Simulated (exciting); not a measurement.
Consider CaF2 (Fluorite), space group Fm-3m.

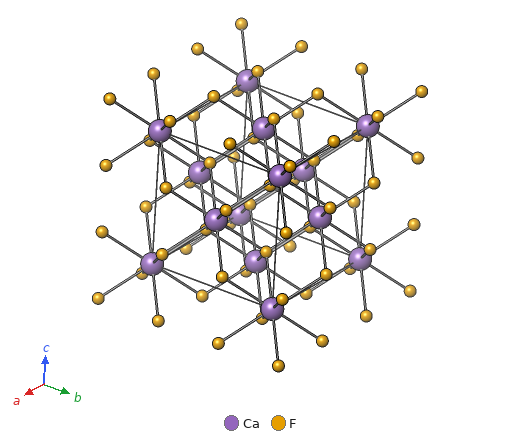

The structure (calcium purple, fluorine orange). Some periodic images of atoms are drawn too.

```xyz
3
Lattice="0.0000 2.7310 2.7310 2.7310 0.0000 2.7310 2.7310 2.7310 0.0000" Properties=species:S:1:pos:R:3 pbc="T T T"
Ca    0.0000    0.0000    0.0000
F     4.0965    4.0965    4.0965
F     1.3655    1.3655    1.3655
```

Absorber: atom 1, with 8 F at 2.37 Å (cubic, site symmetry m-3m). Method: exciting, all-electron LAPW+lo, LDA, spinor conduction states, exchange and screened direct term (singlet BSE), 2×2×2 shifted k points, 26 conduction spinor bands, |G+q| up to 4.5 bohr⁻¹ (5.4 in the exchange term), full RPA screening with nempty = 43, Lorentzian half width 0.25 eV.

**Question.** What does the Ca L₂,₃ spectrum look like, and is there a bound core exciton?

Bound core exciton? Yes on this mesh: the first bright state (over 5 % of the brightest) lies at -6.87 eV from the Kohn–Sham onset and at -7.94 eV from the lowest bare transition of its own mesh; weaker or dark states reach down to -7.30 eV. Maxima (height): -6.8 eV (0.12), -5.3 eV (0.84), -3.2 eV (0.23) and -1.8 eV (1.00).

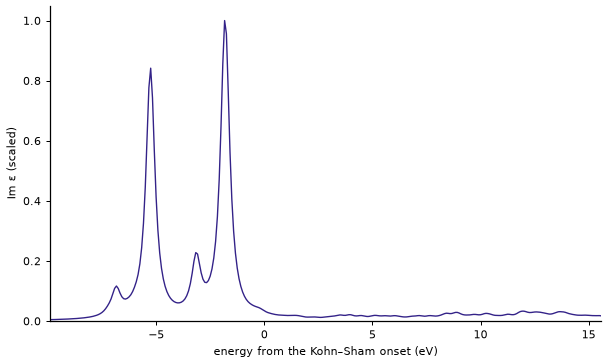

Energy from the Kohn–Sham onset, core level to the lowest empty state found on the meshes used; Im ε in relative units.

A mesh of 8 points doesn't converge binding energies, and the weak maxima beyond the white lines are largely noise of the mesh. The multiplet shape isn't converged in the kernel cutoffs, and the cutoff of the direct term wasn't varied. Measured L₃ and L₂ lines of such d⁰ ions are about equally strong. The zero comes from the unshifted 4×4×4 ground-state mesh; it is exact only where the band minimum lies on that mesh. The Kohn–Sham onset, 329 eV, is no photon energy (tabulated edge of the element: 346.2 eV): the scale needs a rigid shift. No quasiparticle correction widens the gap or stretches the bands. Charge-transfer satellites and vibrations lie outside this two-particle theory. The structure is a published determination, not relaxed.

Wall times in the study that this comes from, which may hold more runs than are used here (exciting, LDA, LAPW, spin-orbit, CaF2, 3 atoms), all on 8 MPI ranks of Arm Neoverse V1, shared host:

| run | k-mesh | empty bands | runs | wall time |
| --- | --- | --- | --- | --- |
| SCF | 4×4×4 | – | 2 | 32 to 36 s each |
| core-level BSE | 2×2×2 | 26 | 1 | 25 min |

Each time is that of one step. Some steps read the files of earlier runs, which need not all be listed here.

[Banner, clock and machine lines of the logs are left out without a mark of their own.]

[Logs are printed without paths, hosts, clocks, repeated set-up lines and the standing remarks that a program may print on its own settings, such as how far it seeks lower states.]

[Hosts, paths, dates, database ids (printed as entryN), source tags and the programs' standing remarks are cut or masked in the printed files.]
